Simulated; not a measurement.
## K2S: single-point calculation

K2S (3 atoms in the cell), computed with DFT, PBEsol, all-electron LAPW, scalar-relativistic; levels at fixed fractional wave vectors of a strained or displaced cell, no spin polarisation.

The structure derives from an entry of the Crystallography Open Database. It belongs to a series of runs on one base structure; here: film at in-plane strain +0.01. Figures and captions count atoms from 1; the log counts them from 0 in places.

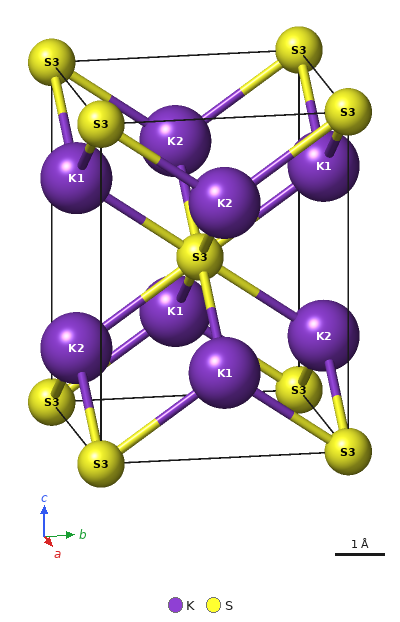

The structure (ball-and-stick view of the cell 2 times as large as that of the calculation, set on its symmetry axes, seen slightly off an axis; atoms are numbered from 1 in the order of the input).

### The input
```yaml
crystal:
  lattice:
    - [3.70458974759, 3.70458974759, 0.0]
    - [-3.70458974759, 3.70458974759, 0.0]
    - [0.0, 3.70458974759, 3.64590317733]
  atoms:
    - { symbol: K, position: [0.25, 0.75, 0.5] }
    - { symbol: K, position: [0.75, 0.25, 0.5] }
    - { symbol: S, position: [0.0, 0.0, 0.0] }
kpoints:
  mp_grid: { grid: [6, 6, 6] }
scf:
  occupations: { method: fixed }
  convergence: { dr2_threshold: 1.0e-10 }
hamiltonian:
  xc: pbesol
  pseudopotentials: { kind: all_electron, lapw: { basis_error: 0.0005 } }
output:
  forces: true
  stress: true
  eigenstates:
    kpoints:
      - [0.0, 0.0, 0.0]
      - [-0.5, 0.5, 0.0]
      - [-0.5, -0.5, -0.5]
      - [0.0, 0.0, -0.5]
      - [0.0, -0.5, -0.5]
      - [0.0, 0.5, 0.0]
      - [-0.5, 0.0, 0.0]
      - [-0.5, 0.0, -0.5]
  eigenvalues: true
```

Hardware: 1 thread of Intel Xeon (Granite Rapids), 64 GiB of memory available, shared host.

Launch command:
```bash
dft run input.yaml --threads 1 --pin off --max-ram 3072MiB --backend cpu --events-out ev --progress --plain --runs-dir out
```

### Log
```
LAPW: plane waves up to 6.113 Å⁻¹, error target 5.0e-4 eV per atom; small_component_spin mean_spin; S in spheres of 1.546 Å, 14 of its electrons in bands, Dirac shells []; K in spheres of 1.646 Å, 9 of its electrons in bands, Dirac shells [] (how accurate: hamiltonian.pseudopotentials.lapw.basis_error, Limitations)
Engine: dft, x86_64-unknown-linux-gnu
Pseudopotentials: kind: all_electron
Pseudopotential: K, LAPW, valence charge 9, lapw/all_electron/scalar/gaussian/K, Koelling and Harmon's equation, gaussian nucleus
Pseudopotential: S, LAPW, valence charge 14, lapw/all_electron/scalar/gaussian/S, Koelling and Harmon's equation, gaussian nucleus
Functional definition: PBEsol
  exchange = pbesol_x
  correlation = pbesol_c
davidson cushion auto → on  (no smearing: the cushion is to keep the highest requested band from converging to the state above it; pin scf.eigensolver.cushion to override)
Crystal: 3 atoms, lattice volume = 100.073 Å³
Basis set: ecut = 142.39570847074035 eV, 379 PW (Γ), exchange–correlation at level 2
Bands: 20, of which v1, the nominal top of the filled ones, is band 16 counted from 1 (15 counted from 0)
Symmetry: 16 space group operations
Space group: I4/mmm (ITA 139), of the structure as read, at distance tolerance 4.6e-5 Å
k-points: 30 of 216
Non-local potential: K, projectors of the file, none
Non-local potential: S, projectors of the file, none
Initial density: superposition of atomic densities (chi_scale 0.1, normalization cell, long waves kept (reshape's long-wave potential 0.00 eV rms))
Initial wavefunctions: plane waves of lowest kinetic energy (no species holds an atomic orbital)
Functional: x = pbesol(κ = 0.804, μ = 0.12345679012345678), c = pbesol(β = 0.046)
iter 1 solved again at ethr=8.92e-3 eV; its pass at ethr=1.00e-1 eV (dr2=2.85e0 eV) is discarded
SCF iter   1: F=—  HF=-43575.824807 eV  |F-HF|=—  |Δ(HF+E_count)|=         —  Δρ=2.90e-2  dr2=2.85e0  ethr=8.92e-3  ⟨swp⟩=2.0  Hψ=4092  notcnv=0
preconditioner: auto → none  [insulator: Δε(μ)=3.858 eV  Ē_g=14.092 eV  n_scr=14 (ndim 8)  ℏωp=16.6 eV  f_vac=0.000  ε∞_Penn≈2.4]
iter 2 solved again at ethr=1.80e-4 eV; its pass at ethr=8.91e-3 eV (dr2=5.75e-2 eV) is discarded
SCF iter   2: F=—  HF=-43574.662857 eV  |F-HF|=—  |Δ(HF+E_count)|=    1.16e0  Δρ=7.04e-3  dr2=5.74e-2  ethr=1.80e-4  ⟨swp⟩=3.0  Hψ=3494  notcnv=0  defer=3
SCF iter   3: F=—  HF=-43574.498136 eV  |F-HF|=—  |Δ(HF+E_count)|=   1.65e-1  Δρ=4.46e-3  dr2=7.11e-2  ethr=1.79e-4  ⟨swp⟩=3.6  Hψ=2268  notcnv=0
SCF iter   4: F=—  HF=-43574.499152 eV  |F-HF|=—  |Δ(HF+E_count)|=         —  Δρ=5.04e-4  dr2=3.30e-4  ethr=1.79e-4  ⟨swp⟩=3.1  Hψ=2139  notcnv=0  defer=1
the basis was enlarged: its passes take 359.3 KiB over the memory plan, 1 of 1 planned eigensolver slots
SCF iter   5: F=—  HF=-43574.499363 eV  |F-HF|=—  |Δ(HF+E_count)|=   2.11e-4  Δρ=1.26e-4  dr2=5.24e-5  ethr=1.03e-6  ⟨swp⟩=4.4  Hψ=2367  notcnv=0  defer=1
SCF iter   6: F=—  HF=-43574.499438 eV  |F-HF|=—  |Δ(HF+E_count)|=   7.49e-5  Δρ=1.69e-5  dr2=7.79e-7  ethr=1.64e-7  ⟨swp⟩=4.1  Hψ=2343  notcnv=0
SCF iter   7: F=—  HF=-43574.499440 eV  |F-HF|=—  |Δ(HF+E_count)|=   2.22e-6  Δρ=4.71e-6  dr2=5.53e-8  ethr=2.43e-9  ⟨swp⟩=4.8  Hψ=2435  notcnv=0
SCF iter   8: F=—  HF=-43574.499440 eV  |F-HF|=—  |Δ(HF+E_count)|=   1.22e-7  Δρ=4.07e-7  dr2=1.63e-10  ethr=1.73e-10  ⟨swp⟩=4.9  Hψ=2435  notcnv=0
SCF iter   9: F=-43574.499440 eV  HF=-43574.499440 eV  |F-HF|=4.37e-11  |Δ(HF+E_count)|=  8.88e-10  Δρ=7.42e-8  dr2=1.46e-11  ethr=3.41e-12 (applied; sched 1.00e-12)  ⟨swp⟩=3.5  Hψ=2245  notcnv=0
SCF 1 converged in 9 iterations: F = -43574.499440 eV  dr2 = 1.46e-11
NSCF: frozen V_eff on 8 k-points
SCF converged after 9 iterations
Free energy (F): -43574.499440 eV
Harris-Foulkes:  -43574.499440 eV  (|F-HF|=4.37e-11)
Internal energy: -43574.499440 eV  (E = F + TS)
E sigma→0 (E₀):  -43574.499440 eV
Fermi energy:    3.046532 eV
--- Per-component energies (eV) ---
  E_band       = -1478.724492
  E_kinetic    = 43839.037124
  E_xc         = -2457.441930
  E_electrostatic = -84956.094634  (all electrons and nuclei)
  E_smearing   = -0.000000  (= −TS)
  E_closure    = 0.000000  (closes the sum)
  E_atoms      = -43564.693474  (free atoms, spherical and without spin; not in F)
  Σ components = -43574.499440   (vs F -43574.499440, Δ=0.00e0)
  Basis errors (estimates in eV, not in F): energy 1.9e-4 per atom: plane waves 1.7e-4 (9.6e-5 summed), levels above the bands 0.0e0, relativity 7.0e-9, radial functions 2.2e-5, core shells 2.1e-7; eigenvalues (radial functions only) 2.1e-6; not estimated: angular momenta, meshes, grids; target (lapw.basis_error) 5.0e-4; muffin-tin radii S 1.546 Å, K 1.646 Å
--- Forces (eV/Å), atoms counted from 1 ---
  atom   1  K      0.00000000     0.00000000     0.00000000
  atom   2  K     -0.00000000     0.00000000    -0.00000000
  atom   3  S     -0.00000000    -0.00000000     0.00000000
  max |Σ_I F_I| component: 1.39e-17 eV/Å
--- Stress (GPa, compression-positive) ---
       -0.394284       0.000000      -0.000000
        0.000000      -0.394284       0.000000
       -0.000000       0.000000      -0.012709
  P = ⅓ Tr σ = -0.2671 GPa (-2.671 kbar)
--- Band table (eV; the first three rows and the last of 30) ---
  k-point 0: bands = ["-199.2579", "-144.3135", "-144.3135", "-144.3130", "-25.9711", "-25.8812", "-9.6658", "-9.6265", "-9.6265", "-9.3902", "-9.3902", "-9.3771", "-6.5671", "2.8154", "2.8154", "2.8315", "5.3490", "8.4162", "8.4803", "10.4628"]
  k-point 1: bands = ["-199.2579", "-144.3135", "-144.3135", "-144.3130", "-25.9623", "-25.8892", "-9.6449", "-9.6449", "-9.5792", "-9.5146", "-9.3792", "-9.3792", "-6.4912", "2.5772", "2.8700", "2.8700", "6.0942", "8.2907", "8.6415", "10.3387"]
  k-point 2: bands = ["-199.2579", "-144.3135", "-144.3135", "-144.3130", "-25.9446", "-25.9052", "-9.7668", "-9.6810", "-9.6810", "-9.4007", "-9.3572", "-9.3572", "-6.3604", "2.3248", "2.9731", "2.9731", "6.7958", "8.4155", "8.8441", "9.2247"]
  k-point 29: bands = ["-199.2579", "-144.3135", "-144.3135", "-144.3130", "-25.9329", "-25.9162", "-9.8355", "-9.7128", "-9.6364", "-9.4413", "-9.3424", "-9.3234", "-6.2950", "2.4405", "2.8330", "3.0319", "6.6142", "8.5147", "9.1095", "9.9534"]
```

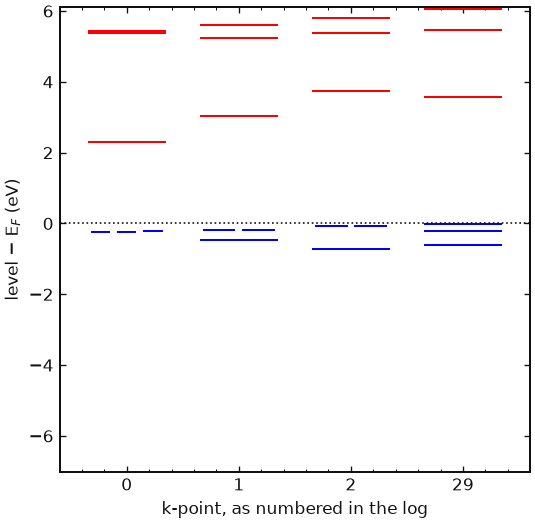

Kohn–Sham levels near the Fermi level (dotted) at the few k-points that the log prints; levels within 0.02 eV of each other stand side by side. Among these points the highest filled and lowest empty levels are 2.32 eV apart, which is the gap on the mesh.

### Results in brief

```json
{"quantity": "outcome", "value": "converged"}
{"quantity": "space group (tolerance 0.01 Å)", "value": "I4/mmm (139)"}
{"quantity": "electrons in bands (core shells apart)", "value": "32"}
{"quantity": "free energy", "value": "−43574.4994 eV"}
{"quantity": "Fermi energy", "value": "3.047 eV"}
{"quantity": "gap on the k-point mesh", "value": "2.30 eV"}
{"quantity": "pressure", "value": "−0.27 GPa"}
{"quantity": "largest force (length of the vector)", "value": "under 0.001 eV/Å"}
{"quantity": "wall time", "value": "5.9 s"}
{"quantity": "peak memory", "value": "0.34 GiB"}
```
